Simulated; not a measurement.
**Formation energy and levels of the substitutional impurity S_Cl in ThCl4 (I4_1/amd)**

Aim: at which Fermi levels does S_Cl in ThCl4 (I4_1/amd) change its charge? The model is a cell of 40 host atoms with 1 Cl taken out and 1 S put in.

Main program and level: unnamed code; place-levels on PBEsol runs: charge-transition levels and formation energies with image-charge correction and potential alignment at the atomic sites.

## 1. The structure

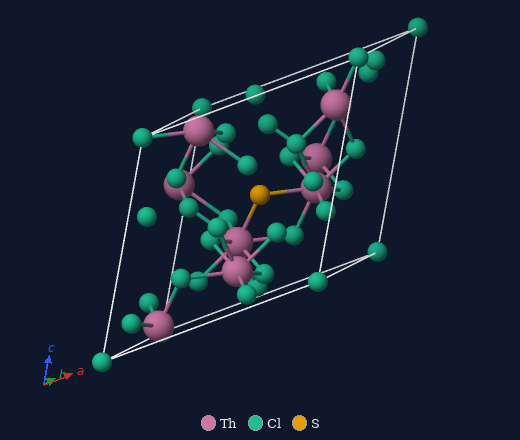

The cell as given, slightly off an axis (thorium pink, chlorine teal, sulfur orange). Bonds to atoms that aren't drawn are left out. Some periodic images of atoms are drawn too.

The cell holds 40 atoms: 8 Th, 31 Cl and 1 S. Cell: a = 11.295 Å, b = 11.295 Å, c = 11.947 Å, α = 58.1°, β = 58.1°, γ = 63.9°. It derives from ThCl4 (space group I4_1/amd). Nearest the centre at fractional (0.621, 0.306, 0.694): S11 at 0.00 Å, Th7 at 2.71 Å, Th4 at 2.89 Å, Cl36 at 3.13 Å, Cl24 at 3.16 Å, Cl19 at 3.46 Å, Cl30 at 3.46 Å, Cl13 at 3.61 Å.

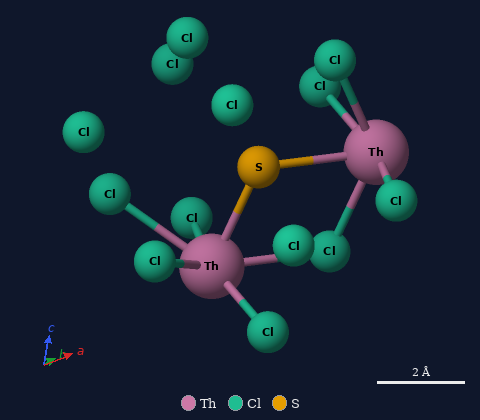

The atoms within 5 Å of the centre. Bonds to atoms that aren't drawn are left out.

Known beforehand: the electronic dielectric constant, (4.06, 4.06, 3.65), and the static one, (11.69, 11.69, 6.61), computed on the host (DFPT, PBEsol).

The cell's shortest repeat is 11.3 Å.

## 2. What was run first

Levels follow from differences of total energies between charge states, each relaxed by itself.

Each atom starts 0.08 Å or so off its site in a random direction: a symmetric start keeps its symmetry, and would miss off-centre moves and Jahn–Teller distortions. Forces are taken at one point at (¼, ¼, ¼). The cell holds 1 electron more than the neutral one, with a uniform background that keeps it neutral on the whole.

The sampling was tested on the host first: at the k-points planned (1x1x1 shifted 0.25 0.25 0.25) its energy lies -0.001 eV an atom from the dense-mesh value, under the bound of 0.02 eV set for this test; that bounds the host's error, not the defect's.

One state's input; the others differ in charge, spin, start and seed, and in occupations where the table says so.

qm1.relax/input.yaml reads:

```yaml
crystal:
  lattice:
    - [0.0, 8.44763865, 7.49706721]
    - [8.44763865, 0.0, 7.49706721]
    - [8.44763865, 8.44763865, 0.0]
  atoms:
    - { symbol: Th, position: [0.125, 0.625, 0.875] }
    - { symbol: Th, position: [0.375, 0.875, 0.125] }
    - { symbol: Th, position: [0.625, 0.125, 0.375] }
    - { symbol: Th, position: [0.875, 0.375, 0.625] }
    - { symbol: Th, position: [0.0, 0.0, 0.0] }
    - { symbol: Th, position: [0.25, 0.25, 0.25] }
    - { symbol: Th, position: [0.5, 0.5, 0.5] }
    - { symbol: Th, position: [0.75, 0.75, 0.75] }
    - { symbol: Cl, position: [0.12067919, 0.80618994, 0.19381006] }
    - { symbol: Cl, position: [0.37067919, 0.05618994, 0.44381006] }
    - { symbol: Cl, position: [0.62067919, 0.30618994, 0.69381006] }
    - { symbol: Cl, position: [0.87067919, 0.55618994, 0.94381006] }
    - { symbol: Cl, position: [0.24567919, 0.43118994, 0.75432081] }
    - { symbol: Cl, position: [0.49567919, 0.68118994, 0.00432081] }
    - { symbol: Cl, position: [0.74567919, 0.93118994, 0.25432081] }
    - { symbol: Cl, position: [0.99567919, 0.18118994, 0.50432081] }
    - { symbol: Cl, position: [0.12932081, 0.44381006, 0.37067919] }
    - { symbol: Cl, position: [0.37932081, 0.69381006, 0.62067919] }
    - { symbol: Cl, position: [0.62932081, 0.94381006, 0.87067919] }
    - { symbol: Cl, position: [0.87932081, 0.19381006, 0.12067919] }
    - { symbol: Cl, position: [0.00432081, 0.81881006, 0.68118994] }
    - { symbol: Cl, position: [0.25432081, 0.06881006, 0.93118994] }
    - { symbol: Cl, position: [0.50432081, 0.31881006, 0.18118994] }
    - { symbol: Cl, position: [0.75432081, 0.56881006, 0.43118994] }
    - { symbol: Cl, position: [0.06881006, 0.25432081, 0.74567919] }
    - { symbol: Cl, position: [0.31881006, 0.50432081, 0.99567919] }
    - { symbol: Cl, position: [0.56881006, 0.75432081, 0.24567919] }
    - { symbol: Cl, position: [0.81881006, 0.00432081, 0.49567919] }
    - { symbol: Cl, position: [0.19381006, 0.87932081, 0.80618994] }
    - { symbol: Cl, position: [0.44381006, 0.12932081, 0.05618994] }
    - { symbol: Cl, position: [0.69381006, 0.37932081, 0.30618994] }
    - { symbol: Cl, position: [0.94381006, 0.62932081, 0.55618994] }
    - { symbol: Cl, position: [0.05618994, 0.37067919, 0.12932081] }
    - { symbol: Cl, position: [0.30618994, 0.62067919, 0.37932081] }
    - { symbol: Cl, position: [0.55618994, 0.87067919, 0.62932081] }
    - { symbol: Cl, position: [0.80618994, 0.12067919, 0.87932081] }
    - { symbol: Cl, position: [0.18118994, 0.99567919, 0.31881006] }
    - { symbol: Cl, position: [0.43118994, 0.24567919, 0.56881006] }
    - { symbol: Cl, position: [0.68118994, 0.49567919, 0.81881006] }
    - { symbol: Cl, position: [0.93118994, 0.74567919, 0.06881006] }
  supercell: [1, 1, 1]
  defects: [{ substitution: { at: 10, symbol: S } }]
total_charge: -1
basis:
  ecutwfc: 420
  xc_grid: 2
hamiltonian:
  xc: pbesol
kpoints:
  mp_grid: { grid: [1, 1, 1], shift: [0.25, 0.25, 0.25] }
scf:
  occupations: { method: fixed }
  max_iter: 60
output:
  forces: true
  charged_corrections: { epsilon: [4.06, 4.06, 3.65], static_epsilon: [11.69, 11.69, 6.61] }
relax:
  f_tol: 0.02
  max_steps: 80
  random_displacement: { amplitude: 0.08, seed: 8655 }
checkpoint:
  write: "../qm1.relax.run"
  compress: false
  write_wavefunctions: true
  write_every: 100000
```

Started as:

```console
$ dft run input.yaml --threads 4 --pin off --max-ram 7536MiB --backend cpu --events-out ev --progress --plain --runs-dir out
```

The relaxed structure is kept and the sampling changed to a 2×2×2 shifted mesh.

The run of this state that the levels use, under PBEsol:

qm1.point/input.yaml reads:

```yaml
crystal:
  checkpoint: "../qm1.relax.run"
  host: checkpoint
total_charge: -1
basis:
  ecutwfc: 420
  xc_grid: 2
hamiltonian:
  xc: pbesol
kpoints:
  mp_grid: { grid: [2, 2, 2], shift: [0.5, 0.5, 0.5] }
scf:
  occupations: { method: fermi_dirac, width: 0.01 }
  max_iter: 60
output:
  forces: true
  eigenvalues: true
  charged_corrections:
    epsilon: [4.06, 4.06, 3.65]
    static_epsilon: [11.69, 11.69, 6.61]
    defect_position: [0.620679, 0.30619, 0.69381]
  eigenstates: { localisation: true }
  populations: true
  band_densities: [{ bands: [v1, v1] }, { bands: [c1, c1] }]
  write_density: true
  write_potential: true
  volumetric_format: npy
  elf: true
checkpoint:
  read: "../qm1.relax.run"
  write: "../qm1.point.run"
  compress: false
  write_wavefunctions: false
  write_every: 100000
```

Relaxations under PBEsol at one point at (¼, ¼, ¼); times on 4 threads of Arm Neoverse V1, shared host:

```tsv
charge	moment (μB)	occupations	outcome	steps	largest displacement against the far atoms (Å)	time
−1	0	fixed	converged	5	0.20	43 s
0	1	fixed	converged	6	0.25	1.8 min
```

Single points under PBEsol at a 2×2×2 shifted mesh; times on 4 threads of Arm Neoverse V1, shared host:

```tsv
charge	moment (μB)	occupations	outcome	time
−1	0	fermi-dirac	converged	60 s
0	1	fermi-dirac	converged	1.8 min
```

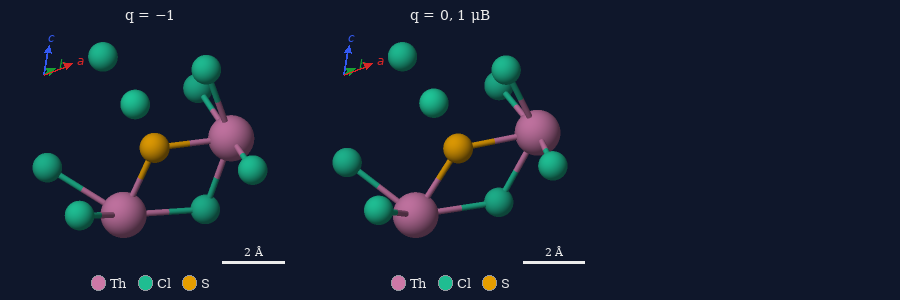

The structures near the centre after relaxation with PBEsol, by charge. Bonds to atoms that aren't drawn are left out.

Distances (Å) from S11 to the nearest atoms after relaxation with PBEsol:

```tsv
charge	moment (μB)	1.	2.	3.	4.	5.	6.
−1	0	Th 2.59	Th 2.66	Cl 3.19	Cl 3.24	Cl 3.48	Cl 3.48
0	1	Th 2.73	Cl 2.76	Th 2.78	Cl 3.17	Cl 3.59	Cl 3.60
```

## 3. place-levels, PBEsol

A charged cell interacts with its images and the background, and its potential has another zero than the host's. place-levels removes the first by a point-charge model, screened by the static dielectric constant since the ions have relaxed around the charge, and the second by comparing potentials at atoms far from the defect.

The host is a run of the defect-free crystal in the same cutoffs, grids and k-points, so that basis and sampling errors cancel in part in the differences. Its band edges come from a run of the primitive cell that searches the zone for them. Chemical potentials are energies per atom of Cl (Cl2 molecule) and S (S12 rings, Pnnm, not the stable S8 form), run with the same functional and cutoff.

levels.point.yaml reads:

```yaml
host:
  run: host.point.run
  levels_from: { run: edges.point.run }
states: [qm1.point.run, q0_M1.point.run]
geometry_from:
  qm1.point.run: qm1.relax.run
  q0_M1.point.run: q0_M1.relax.run
  host.point.run: host.relax.run
chemical_potentials:
  Cl:
    energy: -1060.711994
    dataset: "<sha256 of the dataset>"
  S:
    energy: -884.879081
    dataset: "<sha256 of the dataset>"
epsilon: [4.06, 4.06, 3.65]
static_epsilon: [11.69, 11.69, 6.61]
vertical:
  - { from: qm1.point.run, to: qm1.point_neutral.run }
```

Started as:

```console
$ dft place-levels levels.point.yaml -- --threads 4 --pin off --max-ram 7536MiB
```

Numbers of over 12 decimals in the logs are rounded to 6 here.

Log:

```text
[... repeated set-up lines and file paths are left out, and long positions are rounded to six places ...]
(0/-1) 1.192 eV above the valence edge, 2.528 eV under the conduction edge
formation energy of charge 0: +2.771 eV with the Fermi level at the valence edge
formation energy of charge -1: +3.963 eV with the Fermi level at the valence edge
vertical -1 to 0: no energy, since no alignment is typed
  the change from vertical[0].from (qm1.point.run) to vertical[0].to (qm1.point_neutral.run): by its potential at epsilon [4.06, 4.06, 3.65] it stands at 0.638 0.361 0.640, with an rms radius of about 3.0 Å (1.5 1.8 1.8 Å across the planes of the cell's [...]
  edges by pbesol of host.levels_from (edges.point.run), its mesh sampled to repeats of 35.26 Å (the valence edge +0.105 eV and the conduction edge -0.011 eV from those of the host's own run), gap 3.721 eV; the host is sampled to repeats of 22.59 Å
  the defect's cells are sampled to repeats of 22.59 Å, like sampling
  charge 0: +0.000 eV for its dipole among its images, +0.000 omitted
  charge -1: -138297.4529 eV with its correction of +0.204 eV, at epsilon [11.69, 11.69, 6.61], aligned at sites: +0.0060 eV, mean over 12 atomic sites at or beyond 5.65 Å from the defect at [0.6207, 0.3062, 0.6938], with -0.013707 for the charge's moments [...]
  of states[1] (q0_M1.point.run): its displacements don't fall off away from the defect: farther atoms stand 0.034 Å off the host's places. [...]
  of states[0] (qm1.point.run): it parts from the run at its places by a charge that spreads by about 1.8 Å along one vector (1.6 Å or more is wide), by its potential at epsilon [4.06, 4.06, 3.65], taken for that of held ions (one typed too small widens it), [...]
  of vertical[0].from (qm1.point.run): its displacements don't fall off away from the defect: farther atoms stand 0.029 Å off the host's places. [...]
  of vertical[0].to (qm1.point_neutral.run): its displacements don't fall off away from the defect: farther atoms stand 0.029 Å off the host's places. [...]
```

Run time: 0.19 s. Hardware: 4 threads of Arm Neoverse V1, shared host.

Under PBEsol the gap is 3.72 eV, (0/−1) 1.19 eV.

Levels between the charges placed, in eV above the valence top:

```tsv
	gap (eV)	(0/−1)
PBEsol	3.72	1.19
```

Corrections by state:

```tsv
charge	moment (μB)	image terms and alignment (eV)	band filling (eV)	ε used	over the lowest of its charge, as the program ranks them, band filling apart (eV)
0	1.0	0.000	-	-	0.000
−1	0.0	0.204	-	principal values (6.61, 11.69, 11.69)	0.000
```

The charged structures listed were also run neutral, and place-levels reads from each pair, by the potential or the spins, how wide the charge is by which they differ; that can be the carrier of either run.

```tsv
charge	rms radius (Å)	spread where it is widest against the cell (Å)	wide from (Å)	reading
−1	3.0	1.82	1.62	wide
```

The neutral runs of these pairs need not share the spin of the lowest neutral state, and very wide values only mean spread over the cell.

From the program's caveats on the states, each cut to its opening words:

- charge 0 (1 μB): its displacements don't fall off away from the defect: farther atoms stand 0.034 Å off the host's places
- charge 0 (1 μB): flagged: stability check not made
- charge −1: it parts from the run at its places by a charge that spreads by about 1.8 Å along one vector (1.6 Å or more is wide), by its potential at epsilon [4.06, 4.06, [...]
- charge −1: the far atoms show a dipole or second moment of the defect's charge, for which the correction takes or leaves out 0.059 eV: further moments aren't read, and [...]
- charge −1: its displacements don't fall off away from the defect: farther atoms stand 0.029 Å off the host's places

The host's formation energy from the elements is -2.248 eV per atom; it sets how far the chemical potentials can move.

Limit set by the element alone; other compounds of these elements are not counted. Chemical potentials from the elements' reference states: Cl 0.00 eV, Th -11.24 eV, S 0.00 eV. Formation energies (Cl-rich), with the Fermi level at the valence top and at the conduction bottom (gap 3.72 eV):

```tsv
charge	at valence top (eV)	at conduction bottom (eV)	correction included (eV)
0	2.77	2.77	0.00
−1	3.96	0.24	0.20
```

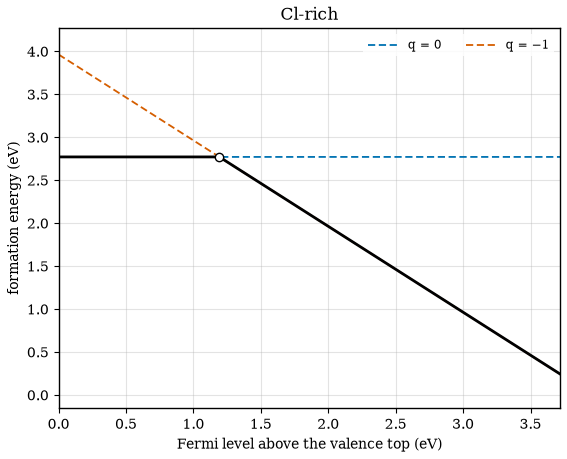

Formation energy against Fermi level; the thick line follows the lowest charge state and circles mark the transition levels.

Limit set by the element alone; other compounds of these elements are not counted. Chemical potentials from the elements' reference states: Th 0.00 eV, Cl -2.81 eV, S 0.00 eV. Formation energy by charge state (Th-rich; gap 3.72 eV):

```tsv
charge	at valence top (eV)	at conduction bottom (eV)	correction included (eV)
0	-0.04	-0.04	0.00
−1	1.15	-2.57	0.20
```

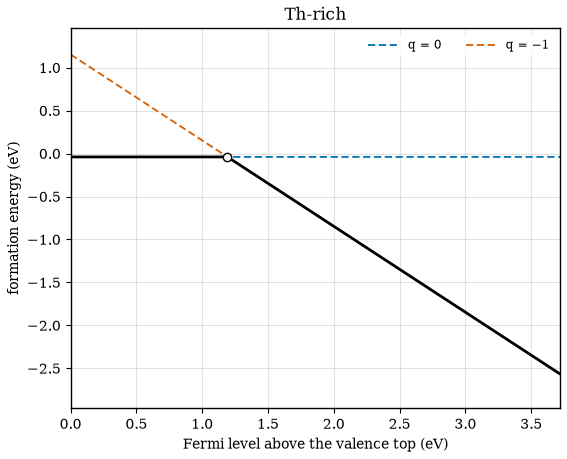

Formation energy against Fermi level; the thick line follows the lowest charge state and circles mark the transition levels.

Charge transition levels, in eV, zero at the valence-band top of the host:

```tsv
	conduction bottom	valence top
S_Cl	3.72	0.00
```

```tsv
	level	energy (eV)
S_Cl	(0/−1)	1.19
```

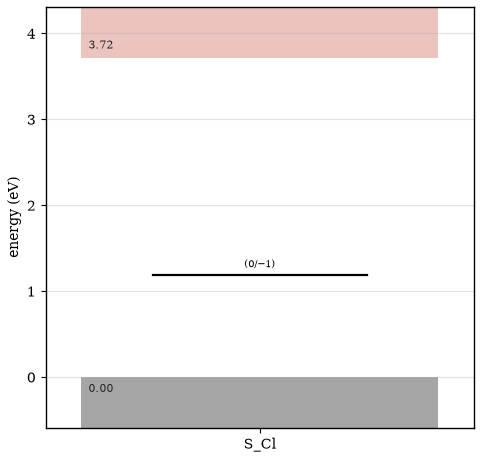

Charge transition levels. Shaded: valence and conduction bands.

## 4. The same at the relaxations' own k-points

The relaxations' own energies give the levels at their sampling, for comparison.

levels.relax_mesh.yaml reads:

```yaml
host:
  run: host.relax.run
  levels_from: { run: edges.relax.run }
states: [qm1.relax.run, q0_M1.relax.run]
chemical_potentials:
  Cl:
    energy: -1060.711994
    dataset: "<sha256 of the dataset>"
  S:
    energy: -884.879081
    dataset: "<sha256 of the dataset>"
```

Started as:

```console
$ dft place-levels levels.relax_mesh.yaml -- --threads 4 --pin off --max-ram 7536MiB
```

Log:

```text
(0/-1) 1.196 eV above the valence edge, 2.525 eV under the conduction edge
formation energy of charge 0: +2.762 eV with the Fermi level at the valence edge
formation energy of charge -1: +3.958 eV with the Fermi level at the valence edge
  edges by pbesol of host.levels_from (edges.relax.run), its mesh sampled to repeats of 35.26 Å (the valence edge +0.105 eV and the conduction edge -0.032 eV from those of the host's own run), gap 3.721 eV; the host is sampled to repeats of 11.29 Å
[... the lines on each state left out ...]
```

The job ended after 0.08 s (4 threads).

Levels between neighbouring charges, in eV above the valence top:

```tsv
	gap (eV)	(0/−1)
one point at (¼, ¼, ¼)	3.72	1.20
a 2×2×2 shifted mesh	3.72	1.19
```

Going from one point at (¼, ¼, ¼) to a 2×2×2 shifted mesh moves the levels that carry no band-filling term by up to 0.00 eV and formation energies against the elements by up to 0.01 eV.

## 5. Placing the levels, r2SCAN

r2SCAN on the same structure is run to see how far the result rests on the functional, though not on the errors that semilocal functionals share; the sampling changes too, to one point at (¼, ¼, ¼), so differences hold both changes.

qm1.r2scan/input.yaml reads:

```yaml
crystal:
  checkpoint: "../qm1.relax.run"
  host: checkpoint
total_charge: -1
basis:
  ecutwfc: 500
  xc_grid: 2
hamiltonian:
  xc: r2scan
kpoints:
  mp_grid: { grid: [1, 1, 1], shift: [0.25, 0.25, 0.25] }
scf:
  occupations: { method: fermi_dirac, width: 0.01 }
  max_iter: 60
output:
  forces: true
  eigenvalues: true
  charged_corrections:
    epsilon: [4.06, 4.06, 3.65]
    static_epsilon: [11.69, 11.69, 6.61]
    defect_position: [0.620679, 0.30619, 0.69381]
checkpoint:
  write: "../qm1.r2scan.run"
  compress: false
  write_wavefunctions: false
  write_every: 100000
```

Elapsed: 27 s, on 4 threads; peak memory 2.2 GiB; 1.8 min of CPU time.

levels.r2scan.yaml reads:

```yaml
host:
  run: host.r2scan.run
  levels_from: { run: edges.r2scan.run }
states: [qm1.r2scan.run, q0_M1.r2scan.run]
geometry_from:
  qm1.r2scan.run: qm1.relax.run
  q0_M1.r2scan.run: q0_M1.relax.run
  host.r2scan.run: host.relax.run
chemical_potentials:
  Cl:
    energy: -1083.517615
    dataset: "<sha256 of the dataset>"
  S:
    energy: -905.805179
    dataset: "<sha256 of the dataset>"
```

Started as:

```console
$ dft place-levels levels.r2scan.yaml -- --threads 4 --pin off --max-ram 7536MiB
```

Log:

```text
(0/-1) 1.436 eV above the valence edge, 2.840 eV under the conduction edge
formation energy of charge 0: +2.895 eV with the Fermi level at the valence edge
formation energy of charge -1: +4.331 eV with the Fermi level at the valence edge
  edges by r2scan of host.levels_from (edges.r2scan.run), its mesh sampled to repeats of 35.26 Å (the valence edge +0.103 eV and the conduction edge -0.012 eV from those of the host's own run), gap 4.276 eV; the host is sampled to repeats of 11.29 Å
[... the lines on each state left out ...]
```

The job ended after 0.13 s (4 threads).

Under r2SCAN the gap is 4.28 eV, (0/−1) 1.44 eV.

## 6. What a wrong or other choice does

The levels are placed again with one choice changed, to see how much they rest on it.

levels.try0.yaml is levels.point.yaml with these lines changed:

```diff
-epsilon: [4.06, 4.06, 3.65]
-static_epsilon: [11.69, 11.69, 6.61]
+epsilon: 5.21
+static_epsilon: 12.86
```

Started as:

```console
$ dft place-levels levels.try0.yaml -- --threads 4 --pin off --max-ram 7536MiB
```

Log:

```text
(0/-1) 1.157 eV above the valence edge, 2.564 eV under the conduction edge
formation energy of charge 0: +2.771 eV with the Fermi level at the valence edge
formation energy of charge -1: +3.928 eV with the Fermi level at the valence edge
vertical -1 to 0: no energy, since no alignment is typed
[...]
[... the lines on each state left out ...]
```

Wall time 0.19 s (4 threads of Arm Neoverse V1, shared host).

The change: single dielectric constants in place of the tensors, a third over their means.

Levels in eV above the valence top; the changed ones are not the defect's:

```tsv
	gap (eV)	(0/−1)
changed	3.72	1.16
as set up	3.72	1.19
```

The largest shift is 0.04 eV.

## 7. Side by side

Levels between neighbouring charges, in eV above each run's own valence top:

```tsv
	gap (eV)	(0/−1)	CPU time a state at this stage (restarts are quicker than cold starts)
PBEsol, 2×2×2 shifted mesh	3.72	1.19	5.5 min
r2SCAN on PBEsol structures, (¼, ¼, ¼)	4.28	1.44	3.8 min
```

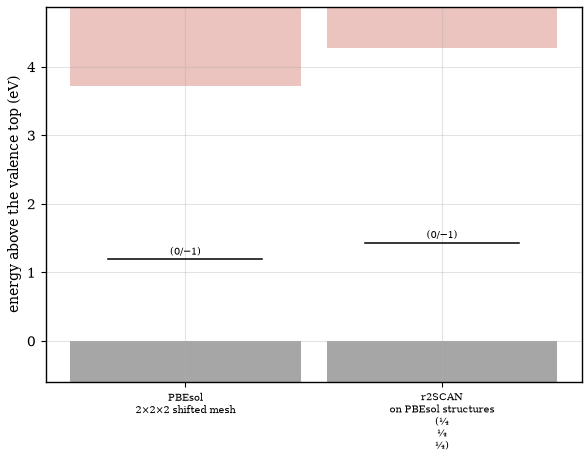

Levels between stable charges at each rung, each against its own band edges (shaded).

## 8. Outcome

```json
{
  "gap of the host": "3.72 eV (PBEsol)",
  "level (0/minus 1)": "1.19 eV above the valence top",
  "lowest of the charges placed, just above the valence top (0.02 eV)": "0",
  "lowest of the charges placed, just below the conduction bottom (0.02 eV)": "−1",
  "lowest formation energy at mid-gap of the charges run, Cl-rich": "2.10 eV",
  "lowest formation energy at mid-gap of the charges run, Th-rich": "-0.71 eV"
}
```

Of the charges placed (−1 and 0), the lowest changes at 1.19 eV (0/−1) above the valence top, in a gap of 3.72 eV. Charges above 0 and below −1 were not placed, so these runs say nothing of levels that involve them. States placed: 0 at 1 μB; −1 at 0 μB. Other spin states or structures, where not listed, weren't placed. S is taken at its element; compounds, which aren't counted here, bound the chemical potentials and would shift these formation energies. The lowest formation energy (Th-rich) is negative across the gap, so the defect would form by itself: these chemical potentials lie beyond what competing compounds allow, or the host is unstable against it. Going from one point at (¼, ¼, ¼) to a 2×2×2 shifted mesh moves the levels that carry no band-filling term by up to 0.00 eV and formation energies against the elements by up to 0.01 eV. Keep in mind: PBEsol makes the gap too small and tends to spread out bound carriers; where a gas molecule sets a chemical potential or the host's formation energy, its binding is uncorrected; spin–orbit coupling, which can matter with heavy atoms, is left out.

[Logs are printed without paths, hosts, clocks, repeated set-up lines and the standing remarks that a program may print on its own settings, such as how far it seeks lower states.]

[Hosts, paths, dates, database ids (printed as entryN), source tags and the programs' standing remarks are cut or masked in the printed files.]

[Where a table of states has a column of steps, it counts the stored structures, which are thinned; the runs took as many ionic steps or more.]

[A defect's name tells the site on which it was built; relaxed atoms can leave that site.]

[For some hosts the program warned that the k-mesh of the response run may be too coarse for force constants and the static dielectric constant; such warnings are not shown here.]
